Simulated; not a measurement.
Run report: Ge, single-point calculation

System: Ge (P1, 8 atoms in the cell).
Method: DFT PBEsol, scalar-relativistic, plane waves, PAW, no spin polarisation.

The structure derives from a Materials Project entry. It belongs to a series of runs on one base structure; here: all atoms moved at random (sigma 0.03 A a component), cell strained at random (sigma 0.01). Figures and captions count atoms from 1; the log counts them from 0 in places.

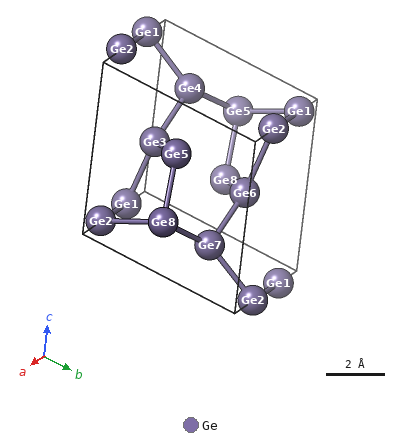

The structure (ball-and-stick view of the cell of the calculation, set on other vectors, seen slightly off an axis; atoms are numbered from 1 in the order of the input). An atom can appear more than once, as a periodic image. Near neighbours in the periodic cell (some may lie outside the picture): Ge has 4 Ge at 2.44 to 2.53 Å.

Summary

```tsv
quantity	value
outcome	converged
space group (tolerance 0.01 Å)	P1 (1)
electrons treated	112
free energy	−34026.9846 eV
Fermi energy	9.711 eV
gap on the k-point mesh	none (metallic)
pressure	0.98 GPa
largest force (length of the vector)	0.654 eV/Å
hardware	2 threads of Intel Xeon (Sapphire Rapids), 192 GiB of memory available, shared host
wall time	6.6 min (CPU time 13 min)
peak memory	4.5 GiB
```

Input
```yaml
crystal:
  lattice:
    - [4.9137541179, 2.8151834884, 1.9439106903]
    - [-4.9052068458, 2.8378869247, 1.8893266017]
    - [0.0239353887, -5.7038601861, 1.9905317379]
  atoms:
    - { symbol: Ge, position: [0.7164751785, 0.7148694748, 0.720207217] }
    - { symbol: Ge, position: [0.2975053782, 0.2921350994, 0.2926544801] }
    - { symbol: Ge, position: [0.0231093645, 0.7197508408, 0.5285547124] }
    - { symbol: Ge, position: [0.5309789461, 0.0235025783, 0.724529368] }
    - { symbol: Ge, position: [0.7280026422, 0.5409619031, 0.0335119926] }
    - { symbol: Ge, position: [0.9682411443, 0.275626105, 0.469464257] }
    - { symbol: Ge, position: [0.461142535, 0.967386941, 0.2676419357] }
    - { symbol: Ge, position: [0.2745448112, 0.4657670577, 0.9634360371] }
basis:
  ecutwfc: 420
kpoints:
  mp_grid: { grid: [12, 12, 12] }
hamiltonian:
  xc: pbesol
scf:
  occupations: { method: gaussian, width: 0.15 }
output:
  forces: true
  stress: true
  eigenvalues: true
```

Launched with:
```bash
dft run input.yaml --threads 2 --pin off --max-ram 5120MiB --backend cpu --events-out ev --progress --plain --runs-dir out
```

Output
```
Engine: dft, x86_64-unknown-linux-gnu
Pseudopotentials: kind: paw
Pseudopotential: Ge, paw, valence charge 14, recommended cutoff 420 eV (normal), Ge.paw
Functional definition: PBEsol
  exchange = pbesol_x
  correlation = pbesol_c
Crystal: 8 atoms, lattice volume = 162.581 Å³
Basis set: ecut = 420 eV, 3169 PW (Γ), exchange–correlation on 90×80×90 points (8 copies of the dense FFT grid, shifted against one another)
Bands: 68, of which v1, the nominal top of the filled ones, is band 56 counted from 1 (55 counted from 0)
Symmetry: 1 space group operations
Space group: P1 (ITA 1), of the structure as read, at distance tolerance 5.5e-5 Å
k-points: 868 of 1728 (time reversal used)
Non-local potential: Ge, projectors of the file, l = 0: 2, l = 1: 2, l = 2: 3, l = 3: 1
PAW form: soft (Blöchl's): semilocal exchange-correlation on the pseudo side does not see the compensation charge
PAW frozen core: Ge, regenerated for the run's functional, and the local potential with it (the file was generated under x = pbe(κ = 0.804, μ = 0.2195149727645171), c = pbe(β = 0.06672455060314922))
PAW one-centre angular grid: Ge, 590 points (default); XC on 64 Gauss nodes
Initial density: superposition of atomic densities (neutral atoms: chi_scale 0, normalization atom), corrected by the library's trained network
Initial wavefunctions: pseudopotential atomic-orbital guess
Functional: x = pbesol(κ = 0.804, μ = 0.12345679012345678), c = pbesol(β = 0.046)
SCF iter   1: F=—  HF=-34026.991950 eV  |F-HF|=—  |Δ(HF+E_count)|=         —  Δρ=2.34e-3  dr2=9.04e-3  ethr=1.77e-3  ⟨swp⟩=5.6  Hψ=207514  notcnv=0
preconditioner: auto → Kerker (q_TF=auto, 2.564 Å⁻¹)  [metal: Δε(μ)=0.001 eV  Ē_g=22.503 eV  σ=0.150 eV  W_gap=0.00  n_scr=48 (ndim 8)  ℏωp=30.8 eV  f_vac=0.000  D(μ)=1.04/eV (n_scr^D=0)]
SCF iter   2: F=—  HF=-34026.985463 eV  |F-HF|=—  |Δ(HF+E_count)|=   6.49e-3  Δρ=1.56e-3  dr2=4.18e-3  ethr=8.07e-6  ⟨swp⟩=2.0  Hψ=117188  notcnv=0
SCF iter   3: F=—  HF=-34026.984833 eV  |F-HF|=—  |Δ(HF+E_count)|=   6.30e-4  Δρ=5.27e-4  dr2=3.03e-4  ethr=3.73e-6  ⟨swp⟩=2.0  Hψ=103546  notcnv=0
SCF iter   4: F=—  HF=-34026.984826 eV  |F-HF|=—  |Δ(HF+E_count)|=   6.46e-6  Δρ=3.67e-4  dr2=1.79e-4  ethr=2.71e-7  ⟨swp⟩=2.0  Hψ=103565  notcnv=0
SCF iter   5: F=—  HF=-34026.984606 eV  |F-HF|=—  |Δ(HF+E_count)|=   2.21e-4  Δρ=1.12e-4  dr2=2.14e-5  ethr=1.59e-7  ⟨swp⟩=2.0  Hψ=103556  notcnv=0
SCF iter   6: F=—  HF=-34026.984643 eV  |F-HF|=—  |Δ(HF+E_count)|=   3.73e-5  Δρ=2.88e-5  dr2=1.52e-6  ethr=1.91e-8  ⟨swp⟩=3.0  Hψ=104714  notcnv=0
SCF iter   7: F=—  HF=-34026.984642 eV  |F-HF|=—  |Δ(HF+E_count)|=   5.79e-7  Δρ=2.10e-5  dr2=5.32e-7  ethr=1.36e-9  ⟨swp⟩=2.0  Hψ=103541  notcnv=0
SCF iter   8: F=-34026.984642 eV  HF=-34026.984642 eV  |F-HF|=8.47e-8  |Δ(HF+E_count)|=   1.98e-7  Δρ=6.99e-6  dr2=7.26e-8  ethr=8.93e-11  ⟨swp⟩=6.5  Hψ=262404  notcnv=0
SCF 1 converged in 8 iterations: F = -34026.984642 eV  dr2 = 7.26e-8
  greatest PAW one-centre occupation: 0.998 electrons in one spin orbital (limit 2), on the Ge atom at site 5 (counted from 0), in its partial waves of l = 2
SCF converged after 8 iterations
Free energy (F): -34026.984642 eV
Harris-Foulkes:  -34026.984642 eV  (|F-HF|=8.47e-8)
Internal energy: -34026.972804 eV  (E = F + TS)
E sigma→0 (E₀):  -34026.978723 eV
Entropy (-TS):   -0.011838 eV (-1.480 meV/atom)
Fermi energy:    9.710807 eV
--- Per-component energies (eV) ---
  E_band       = -1057.943199
  E_kinetic    = 892.428461
  E_local      = -18526.589456  (includes V_loc(G=0)·N_el)
  E_nonlocal   = 3356.915903
  E_hartree    = 8118.065672
  E_xc         = -600.969390
  E_vxc        = -519.329209  (∫ρ·V_xc dr)
  E_paw        = -15828.222668  (= ΣΔE_a)
  E_vpaw       = -2497.525955  (= ΣTr[D̂ρ^β])
  E_aug_tail   = 0.002768  (compensation charges beyond the density's cutoff)
  E_ewald      = -11445.947583
  E_core_change = 7.343490  (= ΣΔE_core)
  E_smearing   = -0.011838  (= −TS)
  E_closure    = -0.000000  (closes the sum)
  Σ components = -34026.984642   (vs F -34026.984642, Δ=0.00e0)
--- Forces (eV/Å), atoms counted from 1 ---
  atom   1  Ge    -0.02525808     0.25998824     0.30311475
  atom   2  Ge    -0.45345555    -0.03894053    -0.46899813
  atom   3  Ge    -0.13460241     0.08571506     0.31994171
  atom   4  Ge    -0.31400875     0.25733349     0.11469054
  atom   5  Ge     0.35978557    -0.06993569    -0.21112546
  atom   6  Ge     0.36880794     0.22523400    -0.24475167
  atom   7  Ge     0.16239662    -0.25641348     0.17810612
  atom   8  Ge     0.03633761    -0.46298278     0.00902347
  max |Σ_I F_I| component: 2.95e-6 eV/Å
--- Stress (GPa, compression-positive) ---
        1.524422      -0.035721      -0.485901
       -0.035721      -0.344718       1.067405
       -0.485901       1.067405       1.749298
  P = ⅓ Tr σ = 0.9763 GPa (9.763 kbar)
--- Band table (eV; the first three rows and the last of 868) ---
  k-point 0: bands = ["-15.0991", "-15.0808", "-15.0747", "-15.0618", "-15.0556", "-15.0468", "-15.0390", "-15.0230", "-15.0084", "-15.0019", "-14.9818", "-14.9531", "-14.9464", "-14.9334", "-14.9328", "-14.9240", "-14.9111", "-14.9041", "-14.8976", "-14.8847", "-14.8762", "-14.8653", "-14.8619", "-14.8544", "-14.8532", "-14.8454", "-14.8434", "-14.8389", "-14.8067", "-14.8056", "-14.7946", "-14.7927", "-14.7884", "-14.7735", "-14.7681", "-14.7608", "-14.7548", "-14.7203", "-14.7093", "-14.7016", "-3.3799", "0.4340", "1.0089", "1.0750", "1.2818", "2.6213", "2.8146", "2.9461", "5.0845", "5.0946", "5.6840", "5.9802", "6.0701", "8.3773", "8.6263", "9.0101", "11.1356", "11.4900", "11.6928", "14.0690", "14.1249", "14.2698", "14.4927", "14.7754", "15.0990", "16.0145", "16.0467", "16.2076"]
  k-point 1: bands = ["-15.0985", "-15.0807", "-15.0743", "-15.0616", "-15.0569", "-15.0468", "-15.0386", "-15.0217", "-15.0078", "-14.9996", "-14.9805", "-14.9565", "-14.9484", "-14.9347", "-14.9319", "-14.9226", "-14.9128", "-14.9041", "-14.8967", "-14.8847", "-14.8787", "-14.8654", "-14.8630", "-14.8569", "-14.8521", "-14.8470", "-14.8398", "-14.8370", "-14.8096", "-14.8040", "-14.7959", "-14.7922", "-14.7868", "-14.7730", "-14.7687", "-14.7594", "-14.7538", "-14.7207", "-14.7100", "-14.7016", "-3.3407", "0.3747", "0.8313", "1.0343", "1.2699", "2.6807", "2.8462", "3.0256", "4.9980", "5.1585", "5.8525", "6.1541", "6.2679", "8.1760", "8.4629", "8.9364", "11.4107", "11.6650", "11.7505", "13.5633", "13.8148", "13.9766", "14.6749", "14.7650", "14.9653", "15.5320", "15.8526", "16.0845"]
  k-point 2: bands = ["-15.0969", "-15.0803", "-15.0732", "-15.0628", "-15.0571", "-15.0476", "-15.0366", "-15.0199", "-15.0068", "-14.9932", "-14.9770", "-14.9636", "-14.9512", "-14.9393", "-14.9331", "-14.9203", "-14.9143", "-14.9049", "-14.8940", "-14.8855", "-14.8839", "-14.8689", "-14.8628", "-14.8581", "-14.8518", "-14.8497", "-14.8361", "-14.8311", "-14.8141", "-14.8038", "-14.7992", "-14.7898", "-14.7838", "-14.7725", "-14.7675", "-14.7583", "-14.7503", "-14.7220", "-14.7121", "-14.7017", "-3.2238", "0.1511", "0.4985", "0.9271", "1.2403", "2.7102", "2.8879", "3.3616", "4.8831", "5.3902", "6.1919", "6.5570", "6.8317", "7.7472", "8.0108", "8.9274", "11.4733", "11.9925", "12.1706", "12.7798", "13.2854", "13.5663", "14.2684", "14.5497", "14.7358", "14.9931", "15.7193", "16.1216"]
  k-point 867: bands = ["-15.0959", "-15.0769", "-15.0652", "-15.0528", "-15.0425", "-15.0350", "-15.0212", "-15.0178", "-15.0059", "-14.9981", "-14.9746", "-14.9715", "-14.9595", "-14.9516", "-14.9512", "-14.9333", "-14.9236", "-14.9056", "-14.8967", "-14.8962", "-14.8905", "-14.8835", "-14.8795", "-14.8518", "-14.8437", "-14.8383", "-14.8356", "-14.8325", "-14.8304", "-14.7992", "-14.7871", "-14.7781", "-14.7711", "-14.7620", "-14.7566", "-14.7432", "-14.7382", "-14.7336", "-14.7292", "-14.7144", "-1.1647", "-1.0673", "-0.8920", "-0.1291", "0.4285", "0.4761", "4.8740", "6.3762", "6.3985", "6.5911", "6.8853", "7.0043", "7.1597", "7.5091", "10.0074", "10.2388", "10.9053", "11.1555", "12.3162", "12.4282", "12.5510", "12.6046", "12.7278", "12.9493", "13.1087", "13.9027", "13.9727", "14.0995"]
```

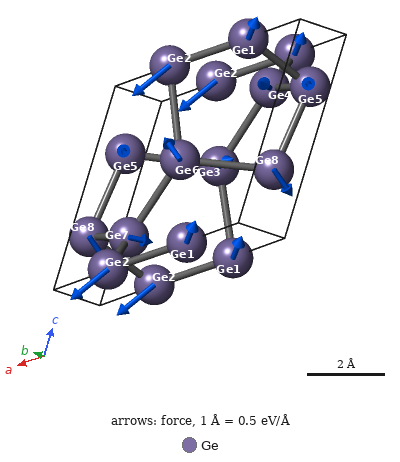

Forces on the atoms as blue arrows (ball-and-stick view of the cell of the calculation, set on other vectors, seen at an oblique angle; atoms are numbered from 1 in the order of the input). The largest act on Ge2 (0.65 eV/Å); Ge6 (0.50 eV/Å); Ge8 (0.46 eV/Å); Ge4, Ge5 (0.42 eV/Å), among others. The geometry is not a stationary point of this energy.
